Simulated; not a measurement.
# AlNH₂ (triplet): PBE, r2SCAN, PBE0, B3LYP, wB97M-V, B2PLYP over vertical spin and charge gaps, 6-31G

How well do these functionals follow the top wave-function level for AlNH₂ (triplet) over vertical spin and charge gaps?

Program: an electronic-structure code, Gaussian basis. Level of theory: 6-31G, all electrons in the functionals, frozen cores in the correlation of double hybrids and RPA. These are calculated values, not measurements.

Plan: PBE, r2SCAN, PBE0, B3LYP, wB97M-V, B2PLYP, at charge 0, triplet; charge 0, singlet; charge 0, quintet; charge 1, doublet; charge 1, quartet.

10 further runs of the same task are left out: 4 for a known fault of the program, 6 set aside as unsound or not needed.

**1. The system**

The geometry is a PBE0/def2-TZVP stationary point (not a proven minimum).

4 atoms, charge 0, spin multiplicity 3.

Atoms are counted from 1 here; the program's logs count them from 0.

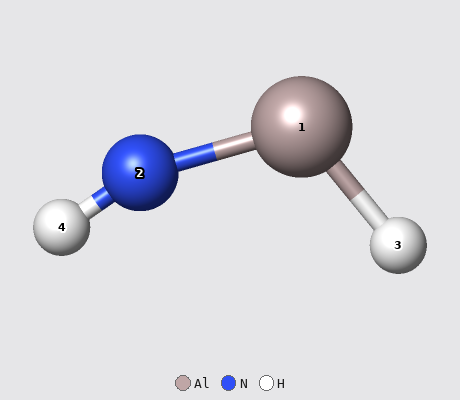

The geometry (aluminium light grey, nitrogen blue, hydrogen white); atoms are numbered from 1 in the order of the file.

Coordinates:

```xyz
4
AlH2N
Al    0.0000   -0.0849    0.6205
N     0.0000    0.0356   -1.1435
H     0.0000    1.3500    1.3538
H     0.0000    0.4271   -2.0731
```

No dispersion term is added; wB97M-V holds VV10 nonlocal correlation. B3LYP takes the VWN-RPA correlation.

The geometry shown and the zero of energy belong to the point charge 0, triplet. The yardstick, FCI, and other wave-function levels (R restricted, U unrestricted, valence and pair active spaces) come from earlier runs.

**2. PBE, charge 0, triplet**

in.yaml reads:

```yaml
crystal:
  periodic: [false, false, false]
  atoms:
    - {symbol: Al, position_ang: [0.000000, -0.084877, 0.620504]}
    - {symbol: N, position_ang: [0.000000, 0.035620, -1.143535]}
    - {symbol: H, position_ang: [0.000000, 1.349999, 1.353786]}
    - {symbol: H, position_ang: [0.000000, 0.427096, -2.073077]}
basis:
  gaussian: {orbitals: 6-31G}
magnetization: {spin_polarized: true, initial_magnetization: 2}
hamiltonian: {xc: {name: PBE}}
output: {orbitals: {seedname: orbitals}}
```

The run is started by

```
> dft run in.yaml --threads 1 --pin off --events-out ev --progress --plain --max-ram 4096MiB --backend cpu
```

The program printed (excerpt; [...] marks lines left out):

```text
Functional definition: PBE
  name "PBE"
  cite "Perdew, Burke & Ernzerhof, Phys. Rev. Lett. 77, 3865 (1996) doi:10.1103/PhysRevLett.77.3865"
  parent pbe
[...]
334 factors; integrals over basis functions are off by at most 2.7e-4 eV
[...]
mean field -8109.51851782 eV, -298.0193087008 hartree, gradient 6.9e-6 eV, S^2 2.002588; 4 other end points of the search recorded, 0 dependent functions left out
reference -8109.51855444 eV, -298.0193100465 hartree; 12, 10 occupied and 14, 16 virtual orbitals, 334 factors
Total energy: -8109.51855444 eV, -298.0193100465 hartree
```

It took 0.99 s on 1 thread of AMD EPYC 7R13, shared host.

From the report: ⟨S²⟩ of the determinant 2.003 (pure triplet: 2.00).

**3. PBE, charge 0, singlet**

Changes to in.yaml since step 2:

```diff
@@ -9,3 +9,3 @@
   gaussian: {orbitals: 6-31G}
-magnetization: {spin_polarized: true, initial_magnetization: 2}
+magnetization: {spin_polarized: true, initial_magnetization: 0}
 hamiltonian: {xc: {name: PBE}}
```

Same command.

The program printed (excerpt; [...] marks lines left out):

```text
Functional definition: PBE
  name "PBE"
  cite "Perdew, Burke & Ernzerhof, Phys. Rev. Lett. 77, 3865 (1996) doi:10.1103/PhysRevLett.77.3865"
  parent pbe
[...]
334 factors; integrals over basis functions are off by at most 2.7e-4 eV
[...]
mean field -8110.20117633 eV, -298.0443959385 hartree, gradient 5.5e-5 eV, S^2 0.413183; 11 other end points of the search recorded, 0 dependent functions left out
reference -8110.20121213 eV, -298.0443972538 hartree; 11, 11 occupied and 15, 15 virtual orbitals, 334 factors
Total energy: -8110.20121213 eV, -298.0443972538 hartree
```

Run time: 2.3 s. Hardware: 1 thread of AMD EPYC 7R13, shared host.

From the report: ⟨S²⟩ of the determinant 0.413 (pure singlet: 0.00).

From charge 0, triplet: -15.7 kcal/mol.

**4. PBE, charge 0, quintet**

Changes to in.yaml since step 3:

```diff
@@ -9,3 +9,3 @@
   gaussian: {orbitals: 6-31G}
-magnetization: {spin_polarized: true, initial_magnetization: 0}
+magnetization: {spin_polarized: true, initial_magnetization: 4}
 hamiltonian: {xc: {name: PBE}}
```

The command is unchanged.

The program printed (excerpt; [...] marks lines left out):

```text
Functional definition: PBE
  name "PBE"
  cite "Perdew, Burke & Ernzerhof, Phys. Rev. Lett. 77, 3865 (1996) doi:10.1103/PhysRevLett.77.3865"
  parent pbe
[...]
334 factors; integrals over basis functions are off by at most 2.7e-4 eV
[...]
mean field -8105.34780896 eV, -297.8660379770 hartree, gradient 4.2e-5 eV, S^2 6.004228; 7 other end points of the search recorded, 0 dependent functions left out
reference -8105.34784927 eV, -297.8660394586 hartree; 13, 9 occupied and 13, 17 virtual orbitals, 334 factors
Total energy: -8105.34784927 eV, -297.8660394586 hartree
```

Run time: 1.3 s. Hardware: 1 thread of AMD EPYC 7R13, shared host.

From the report: ⟨S²⟩ of the determinant 6.004 (pure quintet: 6.00).

From charge 0, triplet: +96.2 kcal/mol.

**5. PBE, charge 1, doublet**

Changes to in.yaml since step 4:

```diff
@@ -9,3 +9,4 @@
   gaussian: {orbitals: 6-31G}
-magnetization: {spin_polarized: true, initial_magnetization: 4}
+total_charge: 1
+magnetization: {spin_polarized: true, initial_magnetization: 1}
 hamiltonian: {xc: {name: PBE}}
```

Launched as before.

The program printed (excerpt; [...] marks lines left out):

```text
Functional definition: PBE
  name "PBE"
  cite "Perdew, Burke & Ernzerhof, Phys. Rev. Lett. 77, 3865 (1996) doi:10.1103/PhysRevLett.77.3865"
  parent pbe
[...]
334 factors; integrals over basis functions are off by at most 2.7e-4 eV
[...]
mean field -8101.60024565 eV, -297.7283175658 hartree, gradient 9.2e-6 eV, S^2 0.802716; 16 other end points of the search recorded, 0 dependent functions left out
reference -8101.60028237 eV, -297.7283189151 hartree; 11, 10 occupied and 15, 16 virtual orbitals, 334 factors
Total energy: -8101.60028237 eV, -297.7283189151 hartree
```

Wall time 4 s (1 thread of AMD EPYC 7R13, shared host).

From the report: ⟨S²⟩ of the determinant 0.803 (pure doublet: 0.75).

From charge 0, triplet: +182.6 kcal/mol.

**6. PBE, charge 1, quartet**

Changes to in.yaml since step 5:

```diff
@@ -10,3 +10,3 @@
 total_charge: 1
-magnetization: {spin_polarized: true, initial_magnetization: 1}
+magnetization: {spin_polarized: true, initial_magnetization: 3}
 hamiltonian: {xc: {name: PBE}}
```

Same command.

The program printed (excerpt; [...] marks lines left out):

```text
Functional definition: PBE
  name "PBE"
  cite "Perdew, Burke & Ernzerhof, Phys. Rev. Lett. 77, 3865 (1996) doi:10.1103/PhysRevLett.77.3865"
  parent pbe
[...]
334 factors; integrals over basis functions are off by at most 2.7e-4 eV
[...]
mean field -8099.93494131 eV, -297.6671187601 hartree, gradient 1.1e-5 eV, S^2 3.756605; 4 other end points of the search recorded, 0 dependent functions left out
reference -8099.93497790 eV, -297.6671201045 hartree; 12, 9 occupied and 14, 17 virtual orbitals, 334 factors
Total energy: -8099.93497790 eV, -297.6671201045 hartree
```

It took 1.1 s on 1 thread of AMD EPYC 7R13, shared host.

From the report: ⟨S²⟩ of the determinant 3.757 (pure quartet: 3.75).

From charge 0, triplet: +221.0 kcal/mol.

**7. r2SCAN, charge 0, triplet**

Changes to in.yaml since step 6:

```diff
@@ -9,5 +9,4 @@
   gaussian: {orbitals: 6-31G}
-total_charge: 1
-magnetization: {spin_polarized: true, initial_magnetization: 3}
-hamiltonian: {xc: {name: PBE}}
-output: {orbitals: {seedname: orbitals}}
+magnetization: {spin_polarized: true, initial_magnetization: 2}
+hamiltonian: {xc: {name: r2SCAN}}
+output: {forces: true}
```

Launched as before.

The program printed:

```text
Functional definition: r2SCAN
  name "r2SCAN"
  cite "Furness, Kaplan, Ning, Perdew & Sun, J. Phys. Chem. Lett. 11, 8208 (2020) doi:10.1021/acs.jpclett.0c02405"
  cite "Furness, Kaplan, Ning, Perdew & Sun, J. Phys. Chem. Lett. 11, 9248 (2020) doi:10.1021/acs.jpclett.0c03077"
  parent r2scan
  parameter k0 = 0.174
  parameter k1 = 0.065
  parameter a1 = 4.9479
  exchange = r2scan_x(k0 = k0, k1 = k1, a1 = a1)
  correlation = r2scan_c
334 factors; integrals over basis functions are off by at most 2.7e-4 eV
mean field evaluation 1: about -8106.8072 eV, gradient 3.7e1 eV
mean field evaluation 2: about -8056.2557 eV, gradient 8.2e1 eV
mean field evaluation 4: about -8113.4153 eV, gradient 5.1e0 eV
mean field evaluation 8: about -8113.6664 eV, gradient 7.3e-2 eV
mean field evaluation 16: about -8113.6665 eV, gradient 4.4e-5 eV
mean field evaluation 32: about -8113.3014 eV, gradient 3.5e-1 eV
mean field -8113.66646592 eV, -298.1717429818 hartree, gradient 7.6e-6 eV, S^2 2.005956; 4 other end points of the search recorded, 0 dependent functions left out
the calculation of the forces begins
reference -8113.66648071 eV, -298.1717435254 hartree; 12, 10 occupied and 14, 16 virtual orbitals, 334 factors
Total energy: -8113.66648071 eV, -298.1717435254 hartree
Atom 0 at     0.000000    -0.084877     0.620504 Å, force     0.000000    -0.453326     0.829236 eV/Å
Atom 1 at     0.000000     0.035620    -1.143535 Å, force     0.000000     0.024540    -0.722468 eV/Å
Atom 2 at     0.000000     1.349999     1.353786 Å, force    -0.000000     0.336860     0.106004 eV/Å
Atom 3 at     0.000000     0.427096    -2.073077 Å, force     0.000000     0.091926    -0.212772 eV/Å
Dipole moment:     0.000000    -0.021861    -0.161159 e Å
```

Run time: 2.4 s. Hardware: 1 thread of AMD EPYC 7R13, shared host.

From the report: ⟨S²⟩ of the determinant 2.006 (pure triplet: 2.00).

**8. r2SCAN, charge 0, singlet**

Changes to in.yaml since step 7:

```diff
@@ -9,3 +9,3 @@
   gaussian: {orbitals: 6-31G}
-magnetization: {spin_polarized: true, initial_magnetization: 2}
+magnetization: {spin_polarized: true, initial_magnetization: 0}
 hamiltonian: {xc: {name: r2SCAN}}
```

Launched as before.

The program printed:

```text
Functional definition: r2SCAN
  name "r2SCAN"
  cite "Furness, Kaplan, Ning, Perdew & Sun, J. Phys. Chem. Lett. 11, 8208 (2020) doi:10.1021/acs.jpclett.0c02405"
  cite "Furness, Kaplan, Ning, Perdew & Sun, J. Phys. Chem. Lett. 11, 9248 (2020) doi:10.1021/acs.jpclett.0c03077"
  parent r2scan
  parameter k0 = 0.174
  parameter k1 = 0.065
  parameter a1 = 4.9479
  exchange = r2scan_x(k0 = k0, k1 = k1, a1 = a1)
  correlation = r2scan_c
334 factors; integrals over basis functions are off by at most 2.7e-4 eV
mean field evaluation 1: about -8098.0987 eV, gradient 5.3e1 eV
mean field evaluation 2: about -8000.7542 eV, gradient 9.8e1 eV
mean field evaluation 4: about -8098.5823 eV, gradient 4.3e1 eV
mean field evaluation 8: about -8113.8634 eV, gradient 9.2e-1 eV
mean field evaluation 16: about -8113.8668 eV, gradient 1.4e-4 eV
mean field evaluation 32: about -8114.1501 eV, gradient 1.1e-2 eV
mean field evaluation 64: about -8114.1501 eV, gradient 5.9e-5 eV
mean field -8114.15012020 eV, -298.1895169489 hartree, gradient 1.2e-5 eV, S^2 0.679154; 5 other end points of the search recorded, 0 dependent functions left out
the calculation of the forces begins
reference -8114.15013547 eV, -298.1895175099 hartree; 11, 11 occupied and 15, 15 virtual orbitals, 334 factors
Total energy: -8114.15013547 eV, -298.1895175099 hartree
Atom 0 at     0.000000    -0.084877     0.620504 Å, force     0.000000     0.085976    -1.314373 eV/Å
Atom 1 at     0.000000     0.035620    -1.143535 Å, force    -0.000000     0.755253     1.502724 eV/Å
Atom 2 at     0.000000     1.349999     1.353786 Å, force     0.000000    -0.200761     0.174447 eV/Å
Atom 3 at     0.000000     0.427096    -2.073077 Å, force    -0.000000    -0.640468    -0.362798 eV/Å
Dipole moment:     0.000000    -0.012884     0.076193 e Å
```

Run time: 3.7 s. Hardware: 1 thread of AMD EPYC 7R13, shared host.

From the report: ⟨S²⟩ of the determinant 0.679 (pure singlet: 0.00). The determinant is far from a pure spin state, so its energy mixes those of several spin states (harmless only where they are near-degenerate, as at dissociation).

From charge 0, triplet: -11.2 kcal/mol.

**9. r2SCAN, charge 0, quintet**

Changes to in.yaml since step 8:

```diff
@@ -9,3 +9,3 @@
   gaussian: {orbitals: 6-31G}
-magnetization: {spin_polarized: true, initial_magnetization: 0}
+magnetization: {spin_polarized: true, initial_magnetization: 4}
 hamiltonian: {xc: {name: r2SCAN}}
```

Same command.

The program printed:

```text
Functional definition: r2SCAN
  name "r2SCAN"
  cite "Furness, Kaplan, Ning, Perdew & Sun, J. Phys. Chem. Lett. 11, 8208 (2020) doi:10.1021/acs.jpclett.0c02405"
  cite "Furness, Kaplan, Ning, Perdew & Sun, J. Phys. Chem. Lett. 11, 9248 (2020) doi:10.1021/acs.jpclett.0c03077"
  parent r2scan
  parameter k0 = 0.174
  parameter k1 = 0.065
  parameter a1 = 4.9479
  exchange = r2scan_x(k0 = k0, k1 = k1, a1 = a1)
  correlation = r2scan_c
334 factors; integrals over basis functions are off by at most 2.7e-4 eV
mean field evaluation 1: about -8108.7219 eV, gradient 1.2e1 eV
mean field evaluation 2: about -8108.9756 eV, gradient 1.1e1 eV
mean field evaluation 4: about -8109.5718 eV, gradient 6.6e-1 eV
mean field evaluation 8: about -8109.5727 eV, gradient 8.4e-3 eV
mean field evaluation 16: about -8106.3259 eV, gradient 1.3e1 eV
mean field -8109.57268366 eV, -298.0212992586 hartree, gradient 4.3e-5 eV, S^2 6.009334; 1 other end points of the search recorded, 0 dependent functions left out
the calculation of the forces begins
reference -8109.57269876 eV, -298.0212998135 hartree; 13, 9 occupied and 13, 17 virtual orbitals, 334 factors
Total energy: -8109.57269876 eV, -298.0212998135 hartree
Atom 0 at     0.000000    -0.084877     0.620504 Å, force     0.000000    -1.649119     5.287804 eV/Å
Atom 1 at     0.000000     0.035620    -1.143535 Å, force    -0.000000     0.207070    -4.370157 eV/Å
Atom 2 at     0.000000     1.349999     1.353786 Å, force    -0.000000     0.904232    -0.167377 eV/Å
Atom 3 at     0.000000     0.427096    -2.073077 Å, force     0.000000     0.537817    -0.750271 eV/Å
Dipole moment:     0.000000     0.189075    -0.933255 e Å
```

It took 1.6 s on 1 thread of AMD EPYC 7R13, shared host.

From the report: ⟨S²⟩ of the determinant 6.009 (pure quintet: 6.00).

From charge 0, triplet: +94.4 kcal/mol.

**10. r2SCAN, charge 1, doublet**

Changes to in.yaml since step 9:

```diff
@@ -9,4 +9,4 @@
   gaussian: {orbitals: 6-31G}
-magnetization: {spin_polarized: true, initial_magnetization: 4}
+total_charge: 1
+magnetization: {spin_polarized: true, initial_magnetization: 1}
 hamiltonian: {xc: {name: r2SCAN}}
-output: {forces: true}
```

Same command.

The program printed (excerpt; [...] marks lines left out):

```text
Functional definition: r2SCAN
  name "r2SCAN"
  cite "Furness, Kaplan, Ning, Perdew & Sun, J. Phys. Chem. Lett. 11, 8208 (2020) doi:10.1021/acs.jpclett.0c02405"
  cite "Furness, Kaplan, Ning, Perdew & Sun, J. Phys. Chem. Lett. 11, 9248 (2020) doi:10.1021/acs.jpclett.0c03077"
  parent r2scan
[...]
334 factors; integrals over basis functions are off by at most 2.7e-4 eV
[...]
mean field -8105.58666830 eV, -297.8748158960 hartree, gradient 3.6e-6 eV, S^2 0.961920; 5 other end points of the search recorded, 0 dependent functions left out
reference -8105.58668269 eV, -297.8748164249 hartree; 11, 10 occupied and 15, 16 virtual orbitals, 334 factors
Total energy: -8105.58668269 eV, -297.8748164249 hartree
```

Wall time 4.3 s (1 thread of AMD EPYC 7R13, shared host).

From the report: ⟨S²⟩ of the determinant 0.962 (pure doublet: 0.75).

From charge 0, triplet: +186.3 kcal/mol.

**11. r2SCAN, charge 1, quartet**

Changes to in.yaml since step 10:

```diff
@@ -10,3 +10,3 @@
 total_charge: 1
-magnetization: {spin_polarized: true, initial_magnetization: 1}
+magnetization: {spin_polarized: true, initial_magnetization: 3}
 hamiltonian: {xc: {name: r2SCAN}}
```

The command is unchanged.

The program printed (excerpt; [...] marks lines left out):

```text
Functional definition: r2SCAN
  name "r2SCAN"
  cite "Furness, Kaplan, Ning, Perdew & Sun, J. Phys. Chem. Lett. 11, 8208 (2020) doi:10.1021/acs.jpclett.0c02405"
  cite "Furness, Kaplan, Ning, Perdew & Sun, J. Phys. Chem. Lett. 11, 9248 (2020) doi:10.1021/acs.jpclett.0c03077"
  parent r2scan
[...]
334 factors; integrals over basis functions are off by at most 2.7e-4 eV
[...]
mean field -8104.11912655 eV, -297.8208847314 hartree, gradient 4.9e-5 eV, S^2 3.763968; 0 other end points of the search recorded, 0 dependent functions left out
reference -8104.11914172 eV, -297.8208852889 hartree; 12, 9 occupied and 14, 17 virtual orbitals, 334 factors
Total energy: -8104.11914172 eV, -297.8208852889 hartree
```

It took 0.99 s on 1 thread of AMD EPYC 7R13, shared host.

From the report: ⟨S²⟩ of the determinant 3.764 (pure quartet: 3.75).

From charge 0, triplet: +220.2 kcal/mol.

**12. PBE0, charge 0, triplet**

Changes to in.yaml since step 11:

```diff
@@ -9,4 +9,4 @@
   gaussian: {orbitals: 6-31G}
-total_charge: 1
-magnetization: {spin_polarized: true, initial_magnetization: 3}
-hamiltonian: {xc: {name: r2SCAN}}
+magnetization: {spin_polarized: true, initial_magnetization: 2}
+hamiltonian: {xc: {name: PBE0}}
+output: {forces: true, orbitals: {seedname: orbitals}}
```

Launched as before.

The program printed:

```text
Functional definition: PBE0
  name "PBE0"
  cite "Adamo & Barone, J. Chem. Phys. 110, 6158 (1999) doi:10.1063/1.478522"
  cite "Perdew, Burke & Ernzerhof, Phys. Rev. Lett. 77, 3865 (1996) doi:10.1103/PhysRevLett.77.3865"
  parent pbe
  parameter a = 0.25
  parameter kappa = 0.804
  parameter beta = 0.06672455060314922
  exchange = (1 - a)*pbe_x(kappa = kappa, mu = beta*pi^2/3) + a*exact_x
  correlation = pbe_c(beta = beta)
334 factors; integrals over basis functions are off by at most 2.7e-4 eV
mean field evaluation 1: about -8105.5034 eV, gradient 3.1e1 eV
mean field evaluation 2: about -8078.9338 eV, gradient 6.3e1 eV
mean field evaluation 4: about -8110.2380 eV, gradient 1.2e0 eV
mean field evaluation 8: about -8110.2539 eV, gradient 3.1e-2 eV
mean field evaluation 16: about -8110.2539 eV, gradient 8.9e-5 eV
mean field -8110.25390876 eV, -298.0463338194 hartree, gradient 5.4e-6 eV, S^2 2.004409; 1 other end points of the search recorded, 0 dependent functions left out
the calculation of the forces begins
reference -8110.25393623 eV, -298.0463348289 hartree; 12, 10 occupied and 14, 16 virtual orbitals, 334 factors
Total energy: -8110.25393623 eV, -298.0463348289 hartree
Atom 0 at     0.000000    -0.084877     0.620504 Å, force     0.000000    -0.425474     0.798231 eV/Å
Atom 1 at     0.000000     0.035620    -1.143535 Å, force     0.000000     0.074933    -0.771457 eV/Å
Atom 2 at     0.000000     1.349999     1.353786 Å, force     0.000000     0.315228     0.119748 eV/Å
Atom 3 at     0.000000     0.427096    -2.073077 Å, force    -0.000000     0.035312    -0.146522 eV/Å
Dipole moment:     0.000000    -0.013217    -0.139928 e Å
```

Wall time 0.69 s (1 thread of AMD EPYC 7R13, shared host).

From the report: ⟨S²⟩ of the determinant 2.004 (pure triplet: 2.00).

**13. PBE0, charge 0, singlet**

Changes to in.yaml since step 12:

```diff
@@ -9,3 +9,3 @@
   gaussian: {orbitals: 6-31G}
-magnetization: {spin_polarized: true, initial_magnetization: 2}
+magnetization: {spin_polarized: true, initial_magnetization: 0}
 hamiltonian: {xc: {name: PBE0}}
```

Launched as before.

The program printed:

```text
Functional definition: PBE0
  name "PBE0"
  cite "Adamo & Barone, J. Chem. Phys. 110, 6158 (1999) doi:10.1063/1.478522"
  cite "Perdew, Burke & Ernzerhof, Phys. Rev. Lett. 77, 3865 (1996) doi:10.1103/PhysRevLett.77.3865"
  parent pbe
  parameter a = 0.25
  parameter kappa = 0.804
  parameter beta = 0.06672455060314922
  exchange = (1 - a)*pbe_x(kappa = kappa, mu = beta*pi^2/3) + a*exact_x
  correlation = pbe_c(beta = beta)
334 factors; integrals over basis functions are off by at most 2.7e-4 eV
mean field evaluation 1: about -8096.6380 eV, gradient 5.0e1 eV
mean field evaluation 2: about -8011.1245 eV, gradient 9.5e1 eV
mean field evaluation 4: about -8108.1979 eV, gradient 1.8e1 eV
mean field evaluation 8: about -8110.3413 eV, gradient 3.3e-1 eV
mean field evaluation 16: about -8110.3408 eV, gradient 6.0e-5 eV
mean field evaluation 32: about -8110.6742 eV, gradient 1.7e-5 eV
mean field -8110.67423649 eV, -298.0617805785 hartree, gradient 1.7e-5 eV, S^2 0.711631; 5 other end points of the search recorded, 0 dependent functions left out
the calculation of the forces begins
reference -8110.67426455 eV, -298.0617816098 hartree; 11, 11 occupied and 15, 15 virtual orbitals, 334 factors
Total energy: -8110.67426455 eV, -298.0617816098 hartree
Atom 0 at     0.000000    -0.084877     0.620504 Å, force     0.000000     0.023344    -1.189104 eV/Å
Atom 1 at     0.000000     0.035620    -1.143535 Å, force    -0.000000     0.807991     1.334043 eV/Å
Atom 2 at     0.000000     1.349999     1.353786 Å, force    -0.000000    -0.171710     0.150581 eV/Å
Atom 3 at     0.000000     0.427096    -2.073077 Å, force     0.000000    -0.659625    -0.295520 eV/Å
Dipole moment:     0.000000     0.006745     0.068868 e Å
```

It took 1.5 s on 1 thread of AMD EPYC 7R13, shared host.

From the report: ⟨S²⟩ of the determinant 0.712 (pure singlet: 0.00). The determinant is far from a pure spin state, so its energy mixes those of several spin states (harmless only where they are near-degenerate, as at dissociation).

From charge 0, triplet: -9.7 kcal/mol.

(Continued in part 2 of 3.)
